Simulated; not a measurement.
# C3H4AlF: single points with varied inputs

How do the results and run time of C3H4AlF respond when the settings are drawn wide?

Method: the settings change from run to run; program: unnamed code, Gaussian basis.

## 1. The molecule

The structure was relaxed beforehand with PBE0-D4 in a triple-zeta def2 set.

SMILES `F[C]1=C[CH2][AlH]1`, 9 atoms, charge 0, spin multiplicity 1.

Atoms are counted from 1 here; the program's logs count them from 0.

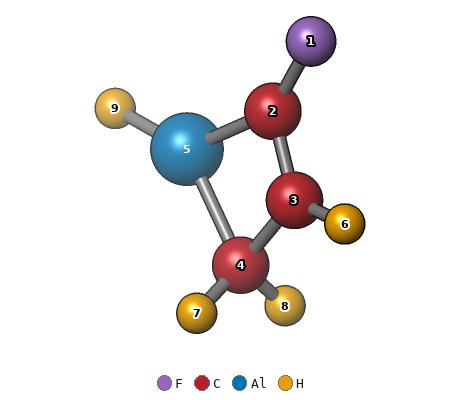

The geometry (fluorine purple, carbon red, aluminium blue, hydrogen amber); atoms are numbered from 1 in the order of the file.

Geometry (Å):

```xyz
9
C3H4AlF
F     1.9226    1.3226    1.1536
C     0.8353    0.7206    0.6657
C     0.8742   -0.1779   -0.3359
C    -0.5073   -0.7028   -0.6904
Al   -1.0754    0.5129    0.7518
H     1.7877   -0.4981   -0.8411
H    -0.6048   -1.7815   -0.5443
H    -0.7986   -0.4779   -1.7194
H    -2.3454    1.0358    1.5431
```

## 2. PBE-QIDH/def2-TZVP

Options: charge -1, multiplicity 2, a grid of angular degree 47, the search for lower states set to light.

Input file in.yaml:

```yaml
crystal:
  periodic: [false, false, false]
  atoms:
    - {symbol: F, position_ang: [1.922586, 1.322612, 1.153617]}
    - {symbol: C, position_ang: [0.835347, 0.720572, 0.665710]}
    - {symbol: C, position_ang: [0.874212, -0.177865, -0.335914]}
    - {symbol: C, position_ang: [-0.507304, -0.702791, -0.690360]}
    - {symbol: Al, position_ang: [-1.075357, 0.512887, 0.751823]}
    - {symbol: H, position_ang: [1.787701, -0.498063, -0.841143]}
    - {symbol: H, position_ang: [-0.604798, -1.781461, -0.544290]}
    - {symbol: H, position_ang: [-0.798614, -0.477883, -1.719399]}
    - {symbol: H, position_ang: [-2.345370, 1.035792, 1.543056]}
basis:
  gaussian: {orbitals: def2-TZVP, final_grid: {core_spheres: 20, valence_spheres: 16, degree: 47}}
total_charge: -1
magnetization: {spin_polarized: true, initial_magnetization: 1}
hamiltonian: {xc: {name: PBE-QIDH}}
scf: {lower_state_search: light}
```

Started as:

```console
dft run in.yaml --threads 2 --pin off --events-out ev --progress --plain --max-ram 4352MiB
```

Output:

```text
Functional definition: PBE-QIDH
  name "PBE-QIDH"
  cite "Brémond, Sancho-García, Pérez-Jiménez & Adamo, J. Chem. Phys. 141, 031101 (2014) doi:10.1063/1.4890314"
  cite "Perdew, Burke & Ernzerhof, Phys. Rev. Lett. 77, 3865 (1996) doi:10.1103/PhysRevLett.77.3865"
  parameter a = 3^(-1/3)
  parameter c = 1/3
  exchange = (1 - a)*pbe_x + a*exact_x
  correlation = (1 - c)*pbe_c + c*(mp2_os + mp2_ss)
1236 factors; integrals over basis functions are off by at most 1.2e-3 eV
mean field evaluation 1: about -12466.2609 eV, gradient 2.5e1 eV
mean field evaluation 2: about -12466.2646 eV, gradient 2.5e1 eV
mean field evaluation 4: about -12469.3834 eV, gradient 2.5e0 eV
mean field evaluation 8: about -12469.4762 eV, gradient 3.1e-1 eV
mean field evaluation 16: about -12469.4816 eV, gradient 6.6e-3 eV
mean field -12469.48162833 eV, -458.2449977227 hartree, gradient 5.5e-6 eV, S^2 0.784861; 0 other end points of the search recorded, 0 dependent functions left out
9 core orbitals not correlated: weight in the atoms' cores, before any rotation towards them, 1.000 or more for the frozen orbitals, at most 0.000 for the correlated occupied ones
reference -12469.48164194 eV, -458.2449982231 hartree; 14, 13 occupied and 162, 163 virtual orbitals, 1236 factors
second order -24.69751226 eV of doubles, -0.00000000 eV of singles
Total energy: -12477.71414603 eV, -458.5475371680 hartree
```

It took 15 s on 2 threads of Arm Neoverse V1, shared host; peak memory 0.54 GiB.

⟨S²⟩ 0.785.

## 3. BLYP/x2c-TZVPPall

Set apart from the defaults: charge -1, multiplicity 2, atoms shaken by 0.15 Å, D3(BJ) dispersion, high accuracy.

Input file in.yaml:

```yaml
crystal:
  periodic: [false, false, false]
  atoms:
    - {symbol: F, position_ang: [1.965708, 1.424820, 0.921154]}
    - {symbol: C, position_ang: [0.740626, 0.679349, 0.971510]}
    - {symbol: C, position_ang: [0.945151, -0.129940, -0.379190]}
    - {symbol: C, position_ang: [-0.773301, -0.586879, -0.853892]}
    - {symbol: Al, position_ang: [-1.243042, 0.627089, 0.850421]}
    - {symbol: H, position_ang: [1.835555, -0.602847, -1.096060]}
    - {symbol: H, position_ang: [-0.610584, -1.791824, -0.418711]}
    - {symbol: H, position_ang: [-0.873314, -0.371610, -1.517299]}
    - {symbol: H, position_ang: [-2.328714, 1.297625, 1.035624]}
basis:
  gaussian: {orbitals: x2c-TZVPPall}
total_charge: -1
magnetization: {spin_polarized: true, initial_magnetization: 1}
hamiltonian: {xc: {name: BLYP}, dispersion: d3bj}
accuracy: high
output: {forces: true}
```

Launched as before.

Output, cut to the lines that bear on the results:

```text
Functional definition: BLYP
  name "BLYP"
  cite "Becke, Phys. Rev. A 38, 3098 (1988) doi:10.1103/PhysRevA.38.3098"
  cite "Lee, Yang & Parr, Phys. Rev. B 37, 785 (1988) doi:10.1103/PhysRevB.37.785"
[...]
3859 factors; integrals over basis functions are off by at most 8.8e-9 eV
[...]
mean field -12494.98340968 eV, -459.1821709017 hartree, gradient 9.6e-8 eV, S^2 0.780412; 1 other end points of the search recorded, 0 dependent functions left out
[...]
reference -12494.98346533 eV, -459.1821729468 hartree; 23, 22 occupied and 199, 200 virtual orbitals, 3859 factors
Total energy: -12495.37527922 eV, -459.1965718419 hartree
Relativity: scalar
Atom 0 at     1.965708     1.424820     0.921154 Å, force     0.294449     0.808220     2.380794 eV/Å
Atom 1 at     0.740626     0.679349     0.971510 Å, force     1.901359    -1.748834    -6.741952 eV/Å
Atom 2 at     0.945151    -0.129940    -0.379190 Å, force    -3.261338    -0.033158     0.989776 eV/Å
Atom 3 at    -0.773301    -0.586879    -0.853892 Å, force    10.048783   -15.321502    47.036918 eV/Å
Atom 4 at    -1.243042     0.627089     0.850421 Å, force     6.432673    -4.948044    -1.928586 eV/Å
Atom 5 at     1.835555    -0.602847    -1.096060 Å, force    -1.703736     1.442424     2.167090 eV/Å
Atom 6 at    -0.610584    -1.791824    -0.418711 Å, force    -1.229661     2.872867    -2.169222 eV/Å
Atom 7 at    -0.873314    -0.371610    -1.517299 Å, force    -6.600897    12.772279   -43.001861 eV/Å
Atom 8 at    -2.328714     1.297625     1.035624 Å, force    -5.881631     4.155748     1.267043 eV/Å
Dipole moment:     0.263624     0.128790    -0.233575 e Å
```

Run time: 33 s. Hardware: 2 threads of Arm Neoverse V1, shared host; peak memory 1.3 GiB.

Largest force 50.480 eV/Å, ⟨S²⟩ 0.780.

## 4. B97/cc-pVDZ

Set apart from the defaults: the search for lower states set to off.

Input file in.yaml:

```yaml
crystal:
  periodic: [false, false, false]
  atoms:
    - {symbol: F, position_ang: [1.922586, 1.322612, 1.153617]}
    - {symbol: C, position_ang: [0.835347, 0.720572, 0.665710]}
    - {symbol: C, position_ang: [0.874212, -0.177865, -0.335914]}
    - {symbol: C, position_ang: [-0.507304, -0.702791, -0.690360]}
    - {symbol: Al, position_ang: [-1.075357, 0.512887, 0.751823]}
    - {symbol: H, position_ang: [1.787701, -0.498063, -0.841143]}
    - {symbol: H, position_ang: [-0.604798, -1.781461, -0.544290]}
    - {symbol: H, position_ang: [-0.798614, -0.477883, -1.719399]}
    - {symbol: H, position_ang: [-2.345370, 1.035792, 1.543056]}
basis:
  gaussian: {orbitals: cc-pVDZ}
hamiltonian: {xc: {name: B97}}
scf: {lower_state_search: off}
output: {forces: true}
```

The command is unchanged.

Output, cut to the lines that bear on the results:

```text
Functional definition: B97
  name "B97"
  cite "Becke, J. Chem. Phys. 107, 8554 (1997) doi:10.1063/1.475007"
[...]
      + integral(e_c_pw_opposite_spin*poly(b97_u_opposite, cos0, cos1, cos2))
[...]
876 factors; integrals over basis functions are off by at most 1.3e-3 eV
[...]
mean field -12485.61977618 eV, -458.8380637177 hartree, gradient 1.4e-6 eV, S^2 0.000000; 0 other end points of the search recorded, 0 dependent functions left out
[...]
reference -12485.61980152 eV, -458.8380646487 hartree; 22, 22 occupied and 72, 72 virtual orbitals, 876 factors
Total energy: -12485.61980152 eV, -458.8380646487 hartree
Atom 0 at     1.922586     1.322612     1.153617 Å, force     0.421865     0.257441     0.215508 eV/Å
Atom 1 at     0.835347     0.720572     0.665710 Å, force    -0.032457     0.386547     0.434466 eV/Å
Atom 2 at     0.874212    -0.177865    -0.335914 Å, force     0.160362    -0.399892    -0.471640 eV/Å
Atom 3 at    -0.507304    -0.702791    -0.690360 Å, force    -0.090858    -0.030357    -0.017760 eV/Å
Atom 4 at    -1.075357     0.512887     0.751823 Å, force    -0.508122     0.177457     0.280618 eV/Å
Atom 5 at     1.787701    -0.498063    -0.841143 Å, force     0.323327    -0.107359    -0.171535 eV/Å
Atom 6 at    -0.604798    -1.781461    -0.544290 Å, force    -0.047188    -0.403078     0.043209 eV/Å
Atom 7 at    -0.798614    -0.477883    -1.719399 Å, force    -0.117501     0.071186    -0.384285 eV/Å
Atom 8 at    -2.345370     1.035792     1.543056 Å, force    -0.109428     0.048056     0.071419 eV/Å
Dipole moment:    -0.256771    -0.139820    -0.112642 e Å
Checks for a lower state left out: stability, starts, cluster_reference, orbital_swaps, neighbouring_geometries, increment
```

It took 3.6 s on 2 threads of Arm Neoverse V1, shared host.

Largest force 0.639 eV/Å, dipole 1.50 D.

## 5. r2SCAN/def2-TZVPD

Set apart from the defaults: D3(BJ) with three-body dispersion.

Changes to in.yaml since step 4:

```diff
@@ -13,5 +13,3 @@
 basis:
-  gaussian: {orbitals: cc-pVDZ}
-hamiltonian: {xc: {name: B97}}
-scf: {lower_state_search: off}
-output: {forces: true}
+  gaussian: {orbitals: def2-TZVPD}
+hamiltonian: {xc: {name: r2SCAN}, dispersion: d3bjatm}
```

Launched as before.

Output:

```text
Functional definition: r2SCAN
  name "r2SCAN"
  cite "Furness, Kaplan, Ning, Perdew & Sun, J. Phys. Chem. Lett. 11, 8208 (2020) doi:10.1021/acs.jpclett.0c02405"
  cite "Furness, Kaplan, Ning, Perdew & Sun, J. Phys. Chem. Lett. 11, 9248 (2020) doi:10.1021/acs.jpclett.0c03077"
  parent r2scan
  parameter k0 = 0.174
  parameter k1 = 0.065
  parameter a1 = 4.9479
  exchange = r2scan_x(k0 = k0, k1 = k1, a1 = a1)
  correlation = r2scan_c
1187 factors; their error is unknown
mean field evaluation 1: about -12475.0101 eV, gradient 7.0e1 eV
mean field evaluation 2: about -12433.5210 eV, gradient 1.3e2 eV
mean field evaluation 4: about -12486.7482 eV, gradient 1.3e1 eV
mean field evaluation 8: about -12487.1485 eV, gradient 1.7e-1 eV
mean field evaluation 16: about -12487.1251 eV, gradient 1.1e-3 eV
mean field -12487.12508500 eV, -458.8933827962 hartree, gradient 4.1e-5 eV, S^2 0.000000; 0 other end points of the search recorded, 0 dependent functions left out
reference -12487.12510380 eV, -458.8933834872 hartree; 22, 22 occupied and 208, 208 virtual orbitals, 1187 factors
Total energy: -12487.17055176 eV, -458.8950536689 hartree
```

Run time: 8.5 s. Hardware: 2 threads of Arm Neoverse V1, shared host; peak memory 0.3 GiB.

## 6. RPA/pcseg-2

This run has density fitting with cc-pVTZ-jkfit.

Changes to in.yaml since step 5:

```diff
@@ -13,3 +13,4 @@
 basis:
-  gaussian: {orbitals: def2-TZVPD}
-hamiltonian: {xc: {name: r2SCAN}, dispersion: d3bjatm}
+  gaussian: {orbitals: pcseg-2, fitting: {mean_field: cc-pVTZ-jkfit}}
+hamiltonian: {xc: {name: HF}}
+correlation: {method: rpa}
```

Same command.

Output:

```text
Functional definition: HF
  name "HF"
  cite "Fock, Z. Phys. 61, 126 (1930) doi:10.1007/BF01340294"
  parent pbe
  exchange = exact_x
  correlation = 0
557 factors; integrals over basis functions are off by at most 8.1e-1 eV
mean field evaluation 1: about -12440.1221 eV, gradient 3.7e1 eV
mean field evaluation 2: about -12443.0824 eV, gradient 1.8e1 eV
mean field evaluation 4: about -12443.9013 eV, gradient 1.5e0 eV
mean field -12443.90744898 eV, -457.3051639664 hartree, gradient 1.4e-6 eV, S^2 0.000000; 0 other end points of the search recorded, 0 dependent functions left out
9 core orbitals not correlated: weight in the atoms' cores, before any rotation towards them, 1.000 or more for the frozen orbitals, at most 0.000 for the correlated occupied ones
reference -12443.90744898 eV, -457.3051639664 hartree; 13, 13 occupied and 188, 188 virtual orbitals, 557 factors
Total energy: -12469.06655939 eV, -458.2297442207 hartree
```

Wall time 1.8 s (2 threads of Arm Neoverse V1, shared host); peak memory 0.26 GiB.

[end of part 1 of 2]
